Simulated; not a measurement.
**Magnetic state of Gd2TeO2 from several starts**

Wanted: the moments of Gd2TeO2 and the energy of each order that was tried.

Calculated with an electronic-structure code; PBEsol with U = 6 eV on Gd f; plane-wave spin-polarised DFT, collinear, default PAW files, self-consistent single point.

In doubt: warnings of the run leave room for a lower electronic state (step 5), so energies may not be the lowest and differences between runs may mislead.

## (1) The structure

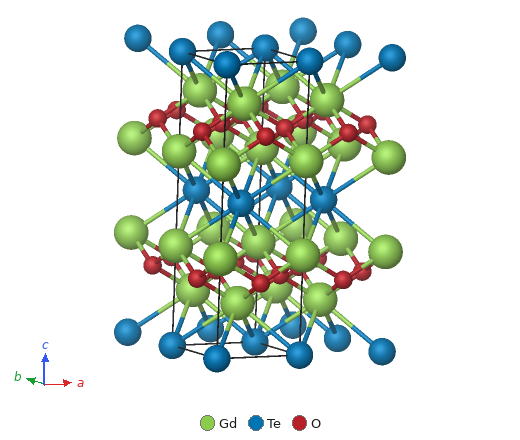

The starting structure, seen slightly off an axis (gadolinium green, tellurium blue, oxygen red). 2×2×1 cells are drawn. This picture shows the conventional cell, with its axes. Some periodic images of atoms are drawn too.

## (2) Start 1: ferro ++

The first start has every moment pointing the same way.

The input, input.yaml:

```yaml
crystal:
  lattice:
    - [-1.981, 1.981, 6.266]
    - [1.981, -1.981, 6.266]
    - [1.981, 1.981, -6.266]
  atoms:
    - { symbol: Gd, position: [0.33933, 0.33933, 0.0], spin: 7.0 }
    - { symbol: Gd, position: [0.66067, 0.66067, 0.0], spin: 7.0 }
    - { symbol: Te, position: [0.0, 0.0, 0.0] }
    - { symbol: O, position: [0.25, 0.75, 0.5] }
    - { symbol: O, position: [0.75, 0.25, 0.5] }
magnetization:
  spin_polarized: true
kpoints:
  mp_grid: { grid: [8, 8, 8] }
hamiltonian:
  xc: pbesol
  hubbard:
    sites: [{ species: Gd, l: f, u_eff: 6.0 }]
    projectors: ortho-atomic
scf:
  occupations: { method: fermi_dirac, width: 0.1 }
checkpoint:
  write: ground.run
  compress: false
  write_wavefunctions: false
  write_every: 100000
```

Command:

```bash
$ dft run input.yaml --threads 4 --pin off --max-ram 8192MiB --backend cpu --events-out ev --progress --plain --runs-dir out
```

Numbers of over 12 decimals in the logs are rounded to 6 here.

What it wrote:

```text
basis.fft_grid_basis auto: the FFT boxes are laid along the combinations [[1, 0, 1], [0, 1, 1], [0, 0, 1]] of the cell's own vectors, 3.962, 3.962 and 6.864 Å long. The dense box has 27×27×48 points. Along the cell's own vectors, as sized, it would have 48×48×48, 3.16 times as many. Of the 16 symmetry operations that the crystal satisfies within crystal.symmetry.tolerance (time reversal apart; of a slab, those that k [...]
Engine: dft, aarch64-unknown-linux-gnu
Pseudopotentials: kind: paw
Pseudopotential: Gd, paw, valence charge 18, recommended cutoff 420 eV (normal), Gd.paw
Pseudopotential: Te, paw, valence charge 16, recommended cutoff 420 eV (normal), Te.paw
Pseudopotential: O, paw, valence charge 6, recommended cutoff 420 eV (normal), O.paw
Functional definition: PBEsol
  exchange = pbesol_x
  correlation = pbesol_c
Crystal: 5 atoms, lattice volume = 98.360 Å³
Basis set: ecut = 420 eV, 1937 PW (Γ), FFT grids on a1+a3, a2+a3, a3
Bands: 47, of which v1, the nominal top of the filled ones, is band 32 counted from 1 (31 counted from 0)
Symmetry: 16 space group operations
Space group: I4/mmm (ITA 139), of the structure as read, at distance tolerance 4.6e-5 Å
Magnetic group: BNS 139.531 (UNI 1191), of the structure as read, at distance tolerance 4.6e-5 Å
k-points: 59 of 512
Non-local potential: Gd, projectors of the file, l = 0: 3, l = 1: 2, l = 2: 2, l = 3: 3
Non-local potential: Te, projectors of the file, l = 0: 2, l = 1: 2, l = 2: 2, l = 3: 2
Non-local potential: O, projectors of the file, l = 0: 2, l = 1: 2, l = 2: 1
PAW form: soft (Blöchl's): semilocal exchange-correlation on the pseudo side does not see the compensation charge
PAW frozen core: Gd, regenerated for the run's functional, and the local potential with it (the file was generated under x = pbe(κ = 0.804, μ = 0.219515), c = pbe(β = 0.066725))
PAW frozen core: Te, regenerated for the run's functional, and the local potential with it (the file was generated under x = pbe(κ = 0.804, μ = 0.219515), c = pbe(β = 0.066725))
PAW frozen core: O, regenerated for the run's functional, and the local potential with it (the file was generated under x = pbe(κ = 0.804, μ = 0.219515), c = pbe(β = 0.066725))
PAW one-centre angular grid: Gd, 590 points (default); XC on 64 Gauss nodes
PAW one-centre angular grid: Te, 590 points (default); XC on 64 Gauss nodes
PAW one-centre angular grid: O, 110 points (default); XC on 64 Gauss nodes
Initial density: superposition of atomic densities (chi_scale 0.1, normalization cell, long waves kept (reshape's long-wave potential 0.17 eV rms))
Starting moments: Σ|m| = 14 μB on 2 of 5 sites
Initial wavefunctions: pseudopotential atomic-orbital guess
Functional: x = pbesol(κ = 0.804, μ = 0.123457), c = pbesol(β = 0.046)
SCF iter   1: F=—  HF=-26488.122756 eV  |F-HF|=—  |Δ(HF+E_count)|=         —  Δρ=4.78e-2 (↑4.78e-2 ↓4.00e-2)  dr2=4.53e0  dr2_m=6.24e-1  M=13.955 μB ∫|m|=14.027 μB  β_m=0.30  ethr=3.10e-3  ⟨swp⟩=5.7  Hψ=19294  notcnv=0
Mixer restart at iter 1: flushing history
preconditioner: auto → Resta (q_TF=auto, 2.540 Å⁻¹)  ε∞=4.9  [insulator: Δε(μ)=0.506 eV  Ē_g=13.350 eV  σ=0.100 eV  W_gap=0.65  n_scr=32 (ndim 8)  ℏωp=26.5 eV  f_vac=0.000  D(μ)=0.61/eV (n_scr^D=2)  ε∞_Penn≈4.9]
spin=Collinear: Resta preconditioning applied to the charge; magnetization (m = ρ↑ − ρ↓) channel mixes plain (no charge-response kernel on spin).
SCF iter   2: F=—  HF=-26487.376485 eV  |F-HF|=—  |Δ(HF+E_count)|=   7.46e-1  Δρ=2.78e-2 (↑2.49e-2 ↓2.78e-2)  dr2=6.98e-1  dr2_m=4.15e-1  M=13.995 μB ∫|m|=14.107 μB  β_m=0.45  ethr=3.10e-3  ⟨swp⟩=3.0  Hψ=9719  notcnv=0  defer=213
SCF iter   3: F=—  HF=-26488.008643 eV  |F-HF|=—  |Δ(HF+E_count)|=   6.32e-1  Δρ=1.53e-2 (↑1.16e-2 ↓1.53e-2)  dr2=1.38e-1  dr2_m=1.15e-1  M=14.000 μB ∫|m|=14.197 μB  β_m=0.62  ethr=1.09e-3  ⟨swp⟩=3.5  Hψ=10800  notcnv=0  defer=214
SCF iter   4: F=—  HF=-26488.379238 eV  |F-HF|=—  |Δ(HF+E_count)|=   3.71e-1  Δρ=2.67e-3 (↑2.67e-3 ↓1.06e-3)  dr2=9.69e-3  dr2_m=1.76e-3  M=14.000 μB ∫|m|=14.251 μB  β_m=0.67  ethr=2.15e-4  ⟨swp⟩=2.5  Hψ=11493  notcnv=0  defer=213
SCF iter   5: F=—  HF=-26488.377478 eV  |F-HF|=—  |Δ(HF+E_count)|=   1.76e-3  Δρ=9.22e-4 (↑7.05e-4 ↓9.22e-4)  dr2=2.96e-3  dr2_m=5.36e-5  M=14.000 μB ∫|m|=14.255 μB  β_m=0.82  ethr=1.51e-5  ⟨swp⟩=2.4  Hψ=9542  notcnv=0  defer=228
SCF iter   6: F=—  HF=-26488.377516 eV  |F-HF|=—  |Δ(HF+E_count)|=   3.76e-5  Δρ=2.32e-4 (↑2.32e-4 ↓2.08e-4)  dr2=1.86e-4  dr2_m=7.66e-6  M=14.000 μB ∫|m|=14.261 μB  β_m=0.85  ethr=4.62e-6  ⟨swp⟩=2.0  Hψ=9624  notcnv=0  defer=223
SCF iter   7: F=—  HF=-26488.377523 eV  |F-HF|=—  |Δ(HF+E_count)|=   6.94e-6  Δρ=1.20e-4 (↑1.20e-4 ↓1.11e-4)  dr2=5.02e-5  dr2_m=2.79e-6  M=14.000 μB ∫|m|=14.262 μB  β_m=0.81  ethr=2.90e-7  ⟨swp⟩=2.1  Hψ=8594  notcnv=0  defer=230
SCF iter   8: F=—  HF=-26488.377514 eV  |F-HF|=—  |Δ(HF+E_count)|=   8.66e-6  Δρ=6.12e-5 (↑3.69e-5 ↓6.12e-5)  dr2=8.01e-6  dr2_m=9.39e-7  M=14.000 μB ∫|m|=14.263 μB  β_m=0.87  ethr=7.85e-8  ⟨swp⟩=2.0  Hψ=9293  notcnv=0  defer=227
SCF iter   9: F=—  HF=-26488.377518 eV  |F-HF|=—  |Δ(HF+E_count)|=   3.79e-6  Δρ=2.00e-5 (↑1.23e-5 ↓2.00e-5)  dr2=8.59e-7  dr2_m=1.19e-7  M=14.000 μB ∫|m|=14.263 μB  β_m=0.94  ethr=1.25e-8  ⟨swp⟩=2.3  Hψ=7221  notcnv=0  defer=227
SCF iter  10: F=—  HF=-26488.377518 eV  |F-HF|=—  |Δ(HF+E_count)|=   2.79e-7  Δρ=7.14e-6 (↑2.30e-6 ↓7.14e-6)  dr2=9.68e-8  dr2_m=8.87e-9  M=14.000 μB ∫|m|=14.263 μB  β_m=0.91  ethr=1.34e-9  ⟨swp⟩=2.1  Hψ=7412  notcnv=0  defer=227
SCF iter  11: F=-26488.377518 eV  HF=-26488.377518 eV  |F-HF|=7.71e-10  |Δ(HF+E_count)|=   3.13e-8  Δρ=9.42e-7 (↑3.26e-7 ↓9.42e-7)  dr2=1.36e-9  dr2_m=1.77e-10  M=14.000 μB ∫|m|=14.262 μB  ethr=1.51e-10  ⟨swp⟩=1.4  Hψ=15350  notcnv=0
SCF 1 converged in 11 iterations: F = -26488.377518 eV  dr2 = 1.36e-9
  greatest PAW one-centre occupation: 0.999 electrons in one spin orbital (limit 2), on the Gd atom at site 1 (counted from 0), in its partial waves of l = 0
SCF converged after 11 iterations
Magnetization: 14.0004 μB (39.0002 up, 24.9998 down)
Absolute magnetization: 14.2627 μB (∫|ρ↑−ρ↓|, with the PAW one-centre terms)
Spin contamination: 0.0177 ħ² per cell (⟨S²⟩ above its minimum at these occupations)
Per-site moments (μB) at R_I (Å): [(6.847911, 0.938617), (6.847911, 0.938617), (-0.044049, 1.423153), (-0.037711, 0.938617), (-0.037711, 0.938617)]
Free energy (F): -26488.377518 eV
Harris-Foulkes:  -26488.377518 eV  (|F-HF|=7.71e-10)
Internal energy: -26488.376913 eV  (E = F + TS)
E sigma→0 (E₀):  -26488.377216 eV
Entropy (-TS):   -0.000605 eV (-0.121 meV/atom)
Fermi energy:    12.709425 eV
--- Per-component energies (eV) ---
  E_band       = -256.925822
  E_kinetic    = 1342.763663
  E_local      = -5916.206282  (includes V_loc(G=0)·N_el)
  E_nonlocal   = 366.787944
  E_hartree    = 2727.064464
  E_xc         = -737.120231
  E_vxc        = -802.178285  (∫ρ·V_xc dr)
  E_hubbard    = 0.400602  (on-site DFT+U / exact-exchange correction)
  E_vhub       = -41.505598  (the Hubbard potential's part of the band-sum identity)
  E_paw        = -17580.915918  (= ΣΔE_a)
  E_vpaw       = -660.719322  (= ΣTr[D̂ρ^β])
  E_aug_tail   = 0.004713  (compensation charges beyond the density's cutoff)
  E_ewald      = -6692.923600
  E_core_change = 1.767733  (= ΣΔE_core)
  E_smearing   = -0.000605  (= −TS)
  E_closure    = 0.000000  (closes the sum)
  Σ components = -26488.377518   (vs F -26488.377518, Δ=0.00e0)
Occupation matrices written to <dir>
```

It took 10 s on 4 threads of Arm Neoverse V2, shared host; peak memory 0.81 GiB.

In the SCF lines HF is the Harris–Foulkes energy and dr2 the Hartree energy of the density residual, in eV; the loop may stop once dr2 is under the threshold and the program's other checks hold. Hψ counts applications of the Hamiltonian.

Site moment by atom:

| atom | site moment (μB) |
| --- | --- |
| Gd1 | 6.85 |
| Gd2 | 6.85 |
| Te3 | -0.04 |
| O4 | -0.04 |
| O5 | -0.04 |

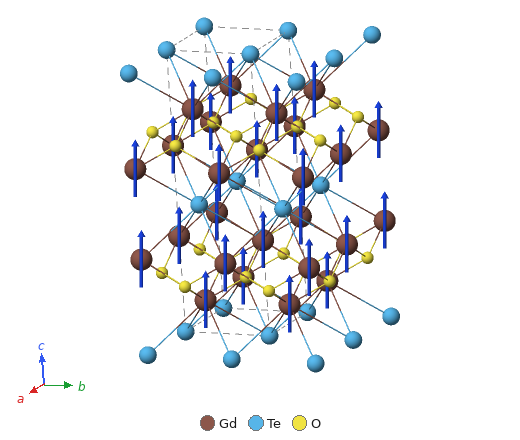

Site moment as arrows, the longest 6.85 μB. Up and down stand for the sign. Arrows give size and sign along the axis of quantisation, drawn up and down the page. 2×2×1 conventional cells are drawn. Some periodic images of atoms are drawn too.

The run ends ferromagnetic, with moments up to 6.85 μB.

## (3) Start 2: antiferro +−

Opposed moments come next; the k mesh has the same density, so that energies compare.

Edit input.yaml of step 2 so:

```diff
@@ -7,3 +7,3 @@
     - { symbol: Gd, position: [0.33933, 0.33933, 0.0], spin: 7.0 }
-    - { symbol: Gd, position: [0.66067, 0.66067, 0.0], spin: 7.0 }
+    - { symbol: Gd, position: [0.66067, 0.66067, 0.0], spin: -7.0 }
     - { symbol: Te, position: [0.0, 0.0, 0.0] }
```

What it wrote:

```text
[...]
Crystal: 5 atoms, lattice volume = 98.360 Å³
Basis set: ecut = 420 eV, 1937 PW (Γ), FFT grids on a1+a3, a2+a3, a3
Bands: 47, of which v1, the nominal top of the filled ones, is band 32 counted from 1 (31 counted from 0)
Symmetry: 8 space group operations
[...]
k-points: 59 of 512 (time reversal used)
[...]
Starting moments: Σ|m| = 14 μB on 2 of 5 sites
Starting magnetic order: antiferromagnet; an inversion exchanges its spin sublattices: spin-degenerate at every k-point
[...]
SCF iter   1: F=—  HF=-26488.154690 eV  |F-HF|=—  |Δ(HF+E_count)|=         —  Δρ=4.41e-2 (↑4.41e-2 ↓4.41e-2)  dr2=4.56e0  dr2_m=6.20e-1  M=-0.000 μB ∫|m|=14.045 μB  β_m=0.30  ethr=3.10e-3  ⟨swp⟩=5.9  Hψ=20502  notcnv=0
[...]
SCF iter  11: F=-26488.382445 eV  HF=-26488.382445 eV  |F-HF|=1.40e-9  |Δ(HF+E_count)|=   6.39e-8  Δρ=7.10e-7 (↑6.90e-7 ↓7.10e-7)  dr2=1.55e-9  dr2_m=1.33e-10  M=0.000 μB ∫|m|=14.218 μB  ethr=1.56e-10  ⟨swp⟩=1.3  Hψ=15330  notcnv=0
SCF 1 converged in 11 iterations: F = -26488.382445 eV  dr2 = 1.55e-9
[...]
SCF converged after 11 iterations
Magnetization: 0.0000 μB (32.0000 up, 32.0000 down)
Absolute magnetization: 14.2199 μB (∫|ρ↑−ρ↓|, with the PAW one-centre terms)
[...]
Per-site moments (μB) at R_I (Å): [(6.849852, 0.938617), (-6.849852, 0.938617), (-4.82735104561535e-9, 1.423153), (7.751623942778995e-10, 0.938617), (7.751608180165003e-10, 0.938617)]
Free energy (F): -26488.382445 eV
[...]
Internal energy: -26488.382126 eV  (E = F + TS)
E sigma→0 (E₀):  -26488.382286 eV
Entropy (-TS):   -0.000320 eV (-0.064 meV/atom)
Fermi energy:    12.786032 eV
[...]
Occupation matrices written to <dir>
```

Elapsed: 17 s, on 4 threads; peak memory 0.78 GiB; 67 s of CPU time.

Site moment by atom:

| atom | site moment (μB) |
| --- | --- |
| Gd1 | 6.85 |
| Gd2 | -6.85 |
| Te3 | 0.00 |
| O4 | 0.00 |
| O5 | 0.00 |

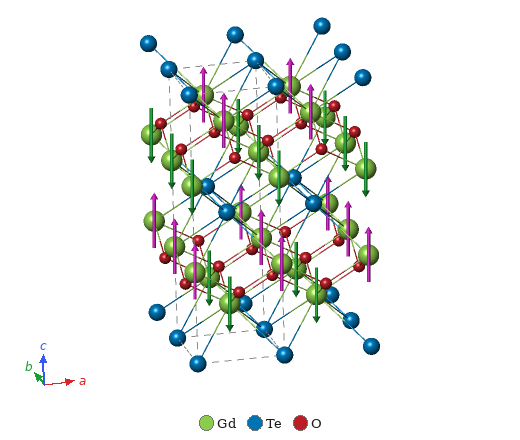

Site moment as arrows, the longest 6.85 μB. Up and down stand for the sign. Arrows give size and sign along the axis of quantisation, drawn up and down the page. The two directions have two colours. 2×2×1 conventional cells are drawn. Some periodic images of atoms are drawn too.

The run ends antiferromagnetic, with moments up to 6.85 μB, 0.985 meV an atom below the first run in free energy.

## (4) Start 3: antiferro q=(1/2,1/2,1/2) +−+−

Wavevectors q are in fractions of the reciprocal vectors of the first cell as typed.

This order needs a doubled cell of 10 atoms.

input.yaml, the sections that differ from step 3:

```yaml
crystal:
  lattice:
    - [-3.962, 3.962, 12.532]
    - [0.0, 0.0, 12.532]
    - [0.0, 3.962, 0.0]
  atoms:
    - { symbol: Gd, position: [0.0, 0.33933, 0.0], spin: 7.0 }
    - { symbol: Gd, position: [0.5, 0.33933, 0.0], spin: -7.0 }
    - { symbol: Gd, position: [0.0, 0.66067, 0.0], spin: 7.0 }
    - { symbol: Gd, position: [0.5, 0.66067, 0.0], spin: -7.0 }
    - { symbol: Te, position: [0.0, 0.0, 0.0] }
    - { symbol: Te, position: [0.5, 0.0, 0.0] }
    - { symbol: O, position: [0.5, 0.75, 0.5] }
    - { symbol: O, position: [0.0, 0.75, 0.5] }
    - { symbol: O, position: [0.0, 0.25, 0.5] }
    - { symbol: O, position: [0.5, 0.25, 0.5] }
kpoints:
  mp_grid: { grid: [4, 8, 8] }
# magnetization, hamiltonian, scf, checkpoint: as in step 3
```

What it wrote:

```text
[...]
Crystal: 10 atoms, lattice volume = 196.720 Å³
Basis set: ecut = 420 eV, 3857 PW (Γ)
Bands: 94, of which v1, the nominal top of the filled ones, is band 64 counted from 1 (63 counted from 0)
Symmetry: 16 space group operations
[...]
k-points: 39 of 256
[...]
Free energy (F): -52976.764289 eV
[...]
Internal energy: -52976.763062 eV  (E = F + TS)
E sigma→0 (E₀):  -52976.763676 eV
Entropy (-TS):   -0.001227 eV (-0.123 meV/atom)
Fermi energy:    12.707747 eV
[...]
Occupation matrices written to <dir>
[key lines of the parts left out:]
SCF converged after 13 iterations (7 of them in the search for the orbital order of the open f shells)
Magnetization: -0.0000 μB (64.0000 up, 64.0000 down)
```

Elapsed: 66 s, on 4 threads; peak memory 1.7 GiB; 4.3 min of CPU time.

Site moment by atom:

| atom | site moment (μB) |
| --- | --- |
| Gd1 | 6.85 |
| Gd2 | -6.85 |
| Gd3 | 6.85 |
| Gd4 | -6.85 |
| Te5 | 0.04 |
| Te6 | -0.04 |
| O7 | 0.00 |
| O8 | 0.00 |
| O9 | 0.00 |
| O10 | 0.00 |

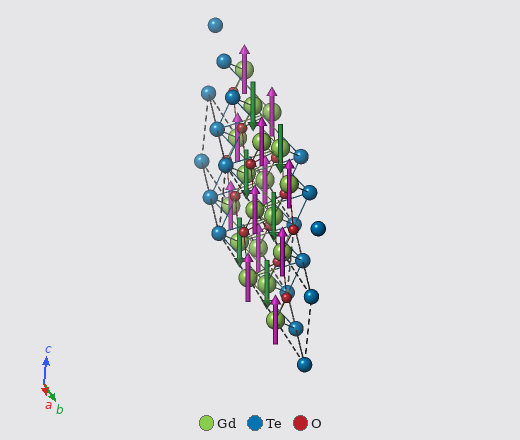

Site moment as arrows, the longest 6.85 μB. Up and down stand for the sign. Arrows give size and sign along the axis of quantisation, drawn up and down the page. The two directions have two colours. Bonds to atoms that aren't drawn are left out. 1×1×2 cells are drawn. Some periodic images of atoms are drawn too.

The run ends antiferromagnetic, with moments up to 6.85 μB, 0.925 meV an atom below the first run in free energy.

## (5) Run 4 (antiferro q=(1/2,1/2,1/2) +−−+)

The density is converged from the given moments; the state reached depends on that start.

The cell is doubled to 10 atoms to hold this order.

Edit input.yaml of step 4 so:

```diff
@@ -8,4 +8,4 @@
     - { symbol: Gd, position: [0.5, 0.33933, 0.0], spin: -7.0 }
-    - { symbol: Gd, position: [0.0, 0.66067, 0.0], spin: 7.0 }
-    - { symbol: Gd, position: [0.5, 0.66067, 0.0], spin: -7.0 }
+    - { symbol: Gd, position: [0.0, 0.66067, 0.0], spin: -7.0 }
+    - { symbol: Gd, position: [0.5, 0.66067, 0.0], spin: 7.0 }
     - { symbol: Te, position: [0.0, 0.0, 0.0] }
```

What it wrote:

```text
[...]
Crystal: 10 atoms, lattice volume = 196.720 Å³
Basis set: ecut = 420 eV, 3857 PW (Γ)
Bands: 94, of which v1, the nominal top of the filled ones, is band 64 counted from 1 (63 counted from 0)
Symmetry: 16 space group operations
[...]
k-points: 39 of 256
[...]
Free energy (F): -52976.755245 eV
[...]
Internal energy: -52976.754609 eV  (E = F + TS)
E sigma→0 (E₀):  -52976.754927 eV
Entropy (-TS):   -0.000636 eV (-0.064 meV/atom)
Fermi energy:    12.787049 eV
[...]
Occupation matrices written to <dir>
[key lines of the parts left out:]
SCF converged after 13 iterations (7 of them in the search for the orbital order of the open f shells)
Magnetization: -0.0000 μB (64.0000 up, 64.0000 down)
```

Elapsed: 66 s, on 4 threads; peak memory 1.7 GiB; 4.3 min of CPU time.

The run ends antiferromagnetic, with moments up to 6.85 μB.

(Part 1 of 2 ends here.)

[Logs and program files are shortened in this print: banners, set-up blocks, solver, clock and traceback lines can be left out without a mark of their own.]

[Logs are printed without paths, hosts, clocks, repeated set-up lines and the standing remarks that a program may print on its own settings, such as how far it seeks lower states.]

[Hosts, paths, dates, database ids (printed as entryN), source tags and the programs' standing remarks are cut or masked in the printed files.]

[Where a cell is said to come from a database of computed structures, the database is the Materials Project.]
